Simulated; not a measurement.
## In2O3: single-point calculation

In2O3 (10 atoms in the cell), computed with DFT PBEsol, scalar-relativistic, plane waves, PAW, no spin polarisation.

The structure derives from a Materials Project entry. Figures and captions count atoms from 1; the log counts them from 0 in places.

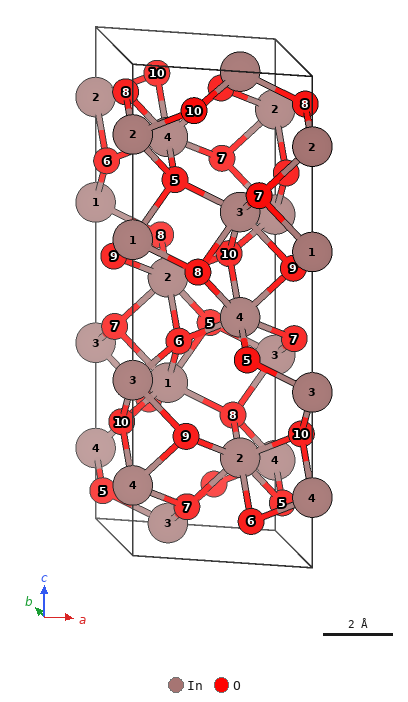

The structure (ball-and-stick view of the cell 3 times as large as that of the calculation, set on its symmetry axes, seen slightly off an axis; atoms are numbered from 1 in the order of the input). An atom can appear more than once, as a periodic image.

### Input
```yaml
crystal:
  lattice:
    - [2.7581043173, 1.59239227, 4.8636867567]
    - [-2.7581043173, 1.59239227, 4.8636867567]
    - [0.0, -3.18478454, 4.8636867567]
  atoms:
    - { symbol: In, position: [0.642884, 0.642884, 0.642884] }
    - { symbol: In, position: [0.857116, 0.857116, 0.857116] }
    - { symbol: In, position: [0.357116, 0.357116, 0.357116] }
    - { symbol: In, position: [0.142884, 0.142884, 0.142884] }
    - { symbol: O, position: [0.0464953, 0.75, 0.4535047] }
    - { symbol: O, position: [0.75, 0.4535047, 0.0464953] }
    - { symbol: O, position: [0.4535047, 0.0464953, 0.75] }
    - { symbol: O, position: [0.9535047, 0.25, 0.5464953] }
    - { symbol: O, position: [0.5464953, 0.9535047, 0.25] }
    - { symbol: O, position: [0.25, 0.5464953, 0.9535047] }
basis:
  ecutwfc: 420
kpoints:
  mp_grid: { grid: [6, 6, 6] }
hamiltonian:
  xc: pbesol
scf:
  occupations: { method: gaussian, width: 0.1 }
output:
  forces: true
  stress: true
  eigenvalues: true
```

Run as:
```bash
dft run input.yaml --threads 8 --pin off --max-ram 16384MiB --backend cpu --events-out ev --progress --plain --runs-dir out
```

### Log
```
Engine: dft, aarch64-unknown-linux-gnu
Pseudopotentials: kind: paw
Pseudopotential: In, paw, valence charge 13, recommended cutoff 420 eV (normal), In.paw
Pseudopotential: O, paw, valence charge 6, recommended cutoff 420 eV (normal), O.paw
Functional definition: PBEsol
  exchange = pbesol_x
  correlation = pbesol_c
Crystal: 10 atoms, lattice volume = 128.167 Å³
Basis set: ecut = 420 eV, 2519 PW (Γ), exchange–correlation on 80×80×80 points (8 copies of the dense FFT grid, shifted against one another)
Bands: 54, of which v1, the nominal top of the filled ones, is band 44 counted from 1 (43 counted from 0)
Symmetry: 12 space group operations
Space group: R-3c (ITA 167), of the structure as read, at distance tolerance 5.0e-5 Å
k-points: 32 of 216
Non-local potential: In, projectors of the file, l = 0: 2, l = 1: 2, l = 2: 2, l = 3: 2
Non-local potential: O, projectors of the file, l = 0: 2, l = 1: 2, l = 2: 1
PAW form: soft (Blöchl's): semilocal exchange-correlation on the pseudo side does not see the compensation charge
PAW frozen core: In, regenerated for the run's functional, and the local potential with it (the file was generated under x = pbe(κ = 0.804, μ = 0.2195149727645171), c = pbe(β = 0.06672455060314922))
PAW frozen core: O, regenerated for the run's functional, and the local potential with it (the file was generated under x = pbe(κ = 0.804, μ = 0.2195149727645171), c = pbe(β = 0.06672455060314922))
PAW one-centre angular grid: In, 590 points (default); XC on 64 Gauss nodes
PAW one-centre angular grid: O, 110 points (default); XC on 64 Gauss nodes
Initial density: superposition of atomic densities (neutral atoms: chi_scale 0, normalization atom), corrected by the library's trained network
Initial wavefunctions: pseudopotential atomic-orbital guess
Functional: x = pbesol(κ = 0.804, μ = 0.12345679012345678), c = pbesol(β = 0.046)
SCF iter   1: F=—  HF=-25467.660167 eV  |F-HF|=—  |Δ(HF+E_count)|=         —  Δρ=1.67e-2  dr2=2.91e-1  ethr=1.77e-3  ⟨swp⟩=6.0  Hψ=6964  notcnv=0  defer=24
preconditioner: auto → Resta (q_TF=auto, 2.563 Å⁻¹)  ε∞=4.7  [insulator: Δε(μ)=0.937 eV  Ē_g=16.077 eV  σ=0.100 eV  W_gap=1.00  n_scr=32 (ndim 8)  ℏωp=30.8 eV  f_vac=0.023  D(μ)=0.00/eV (n_scr^D=0)  ε∞_Penn≈4.7]
SCF iter   2: F=—  HF=-25467.581722 eV  |F-HF|=—  |Δ(HF+E_count)|=   7.84e-2  Δρ=3.09e-3  dr2=5.90e-3  ethr=3.31e-4  ⟨swp⟩=2.0  Hψ=2659  notcnv=0  defer=147
SCF iter   3: F=—  HF=-25467.580303 eV  |F-HF|=—  |Δ(HF+E_count)|=   1.42e-3  Δρ=1.22e-3  dr2=1.30e-3  ethr=6.70e-6  ⟨swp⟩=2.1  Hψ=2744  notcnv=0  defer=83
automatic band count: iteration 3 solves 52 bands in place of 54: the levels show a gap, and the empty bands left out lie too high to hold charge; the band table lists the bands solved (type scf.n_extra_bands for more)
SCF iter   4: F=—  HF=-25467.580210 eV  |F-HF|=—  |Δ(HF+E_count)|=   9.28e-5  Δρ=3.92e-4  dr2=1.64e-4  ethr=1.47e-6  ⟨swp⟩=2.0  Hψ=2230  notcnv=0  defer=83
SCF iter   5: F=—  HF=-25467.580228 eV  |F-HF|=—  |Δ(HF+E_count)|=   1.74e-5  Δρ=5.85e-5  dr2=6.73e-6  ethr=1.87e-7  ⟨swp⟩=2.0  Hψ=2838  notcnv=0  defer=83
SCF iter   6: F=—  HF=-25467.580235 eV  |F-HF|=—  |Δ(HF+E_count)|=   6.82e-6  Δρ=8.39e-6  dr2=1.36e-7  ethr=7.65e-9  ⟨swp⟩=2.2  Hψ=2425  notcnv=0  defer=83
SCF iter   7: F=-25467.580235 eV  HF=-25467.580235 eV  |F-HF|=4.59e-9  |Δ(HF+E_count)|=   1.05e-7  Δρ=1.95e-6  dr2=6.62e-9  ethr=1.14e-10  ⟨swp⟩=9.2  Hψ=6307  notcnv=0
SCF 1 converged in 7 iterations: F = -25467.580235 eV  dr2 = 6.62e-9
  greatest PAW one-centre occupation: 0.990 electrons in one spin orbital (limit 2), on the In atom at site 2 (counted from 0), in its partial waves of l = 2
SCF converged after 7 iterations
Free energy (F): -25467.580235 eV
Harris-Foulkes:  -25467.580235 eV  (|F-HF|=4.59e-9)
Internal energy: -25467.580235 eV  (E = F + TS)
E sigma→0 (E₀):  -25467.580235 eV
Fermi energy:    9.153910 eV
--- Per-component energies (eV) ---
  E_band       = 9.415918
  E_kinetic    = 2028.225713
  E_local      = -5915.273835  (includes V_loc(G=0)·N_el)
  E_nonlocal   = 1780.145651
  E_hartree    = 2264.802472
  E_xc         = -1284.065566
  E_vxc        = -953.049163  (∫ρ·V_xc dr)
  E_paw        = -17273.426833  (= ΣΔE_a)
  E_vpaw       = -1460.252783  (= ΣTr[D̂ρ^β])
  E_aug_tail   = 0.014349  (compensation charges beyond the density's cutoff)
  E_ewald      = -7069.157523
  E_core_change = 1.155337  (= ΣΔE_core)
  E_smearing   = -0.000000  (= −TS)
  E_closure    = -0.000000  (closes the sum)
  Σ components = -25467.580235   (vs F -25467.580235, Δ=0.00e0)
--- Forces (eV/Å), atoms counted from 1 ---
  atom   1  In     0.00000000     0.00000000    -0.00497682
  atom   2  In     0.00000000     0.00000000     0.00497682
  atom   3  In    -0.00000000     0.00000000     0.00497682
  atom   4  In    -0.00000000    -0.00000000    -0.00497682
  atom   5  O     -0.01546805    -0.02679146     0.00000000
  atom   6  O     -0.01546805     0.02679146    -0.00000000
  atom   7  O      0.03093611     0.00000000    -0.00000000
  atom   8  O      0.01546805     0.02679146    -0.00000000
  atom   9  O     -0.03093611     0.00000000    -0.00000000
  atom  10  O      0.01546805    -0.02679146     0.00000000
  max |Σ_I F_I| component: 1.73e-17 eV/Å
--- Stress (GPa, compression-positive) ---
       -0.707099       0.000000       0.000000
        0.000000      -0.707099       0.000000
       -0.000000      -0.000000      -0.887301
  P = ⅓ Tr σ = -0.7672 GPa (-7.672 kbar)
--- Band table (eV; the first three rows and the last of 32) ---
  k-point 0: bands = ["-8.9026", "-8.0121", "-8.0121", "-7.7973", "-7.7973", "-7.7123", "-3.6740", "-3.6740", "-3.5222", "-3.5208", "-3.5208", "-3.3886", "-3.3653", "-3.3653", "-3.3222", "-3.3222", "-3.2690", "-3.2690", "-3.1611", "-3.1535", "-3.1535", "-3.1382", "-2.8599", "-2.8599", "-2.1534", "-2.1534", "2.9200", "3.2892", "4.5588", "4.5588", "5.2815", "5.5943", "5.9554", "5.9554", "6.1329", "7.8268", "7.8268", "8.0976", "8.2190", "8.2190", "8.3367", "8.3367", "8.5464", "8.5464", "9.6883", "13.9668", "14.6671", "15.7230", "17.5772", "17.5772", "17.6765", "17.9671"]
  k-point 1: bands = ["-8.8257", "-8.0031", "-7.9973", "-7.8663", "-7.8140", "-7.7383", "-3.6569", "-3.6442", "-3.5465", "-3.5271", "-3.4977", "-3.4078", "-3.3545", "-3.3494", "-3.3411", "-3.3253", "-3.2802", "-3.2664", "-3.1757", "-3.1509", "-3.1475", "-3.0746", "-2.8865", "-2.8440", "-2.2686", "-2.1915", "3.0390", "3.2800", "4.2314", "4.9297", "5.0879", "5.7778", "6.0744", "6.3521", "6.5672", "7.0395", "7.7055", "7.7461", "8.0859", "8.1023", "8.3205", "8.3884", "8.4013", "8.5426", "10.5955", "14.2766", "14.5264", "15.4402", "16.5934", "17.1868", "17.9650", "18.0371"]
  k-point 2: bands = ["-8.6169", "-8.0641", "-7.9696", "-7.9536", "-7.8589", "-7.8030", "-3.6339", "-3.5960", "-3.5407", "-3.5168", "-3.4735", "-3.4284", "-3.3910", "-3.3708", "-3.3340", "-3.3251", "-3.2725", "-3.2501", "-3.2136", "-3.1502", "-3.1440", "-2.9966", "-2.8562", "-2.7980", "-2.4966", "-2.3265", "3.2980", "3.5214", "3.7910", "4.9685", "5.5112", "5.9055", "6.0771", "6.5456", "6.9331", "7.0583", "7.3437", "7.3932", "7.9262", "7.9589", "7.9841", "8.0632", "8.4614", "8.5974", "12.0192", "14.2977", "14.4394", "14.7292", "16.2516", "16.8262", "17.7275", "18.4133"]
  k-point 31: bands = ["-8.3453", "-8.3453", "-7.9074", "-7.9074", "-7.9074", "-7.9074", "-3.5717", "-3.5717", "-3.5567", "-3.5567", "-3.5567", "-3.5567", "-3.3876", "-3.3876", "-3.3876", "-3.3876", "-3.1685", "-3.1685", "-3.1685", "-3.1685", "-3.0512", "-3.0512", "-2.5931", "-2.5931", "-2.5931", "-2.5931", "3.5816", "3.5816", "4.9534", "4.9534", "5.6774", "5.6774", "5.6774", "5.6774", "6.6011", "6.6011", "7.4995", "7.4995", "7.4995", "7.4995", "8.4065", "8.4065", "8.4065", "8.4065", "12.8423", "12.8423", "15.5827", "15.5827", "16.7209", "16.7209", "18.1496", "18.1496"]
```

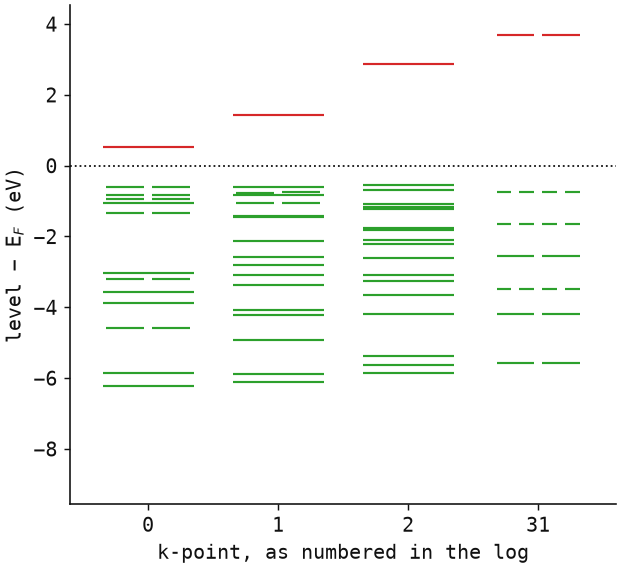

Kohn–Sham levels near the Fermi level (dotted) at the few k-points that the log prints; levels within 0.02 eV of each other stand side by side. Among these points the highest filled and lowest empty levels are 1.09 eV apart, which is the gap on the mesh.

### Summary

```tsv
quantity	value
outcome	converged
space group (tolerance 0.01 Å)	R-3c (167)
electrons treated	88
free energy	−25467.5802 eV
Fermi energy	9.154 eV
gap on the k-point mesh	1.09 eV
pressure	−0.77 GPa
largest force (length of the vector)	0.031 eV/Å
hardware	8 threads of Arm Neoverse N1, 24 GiB of memory available, shared host
wall time	3.2 s (CPU time 22 s)
peak memory	0.71 GiB
```
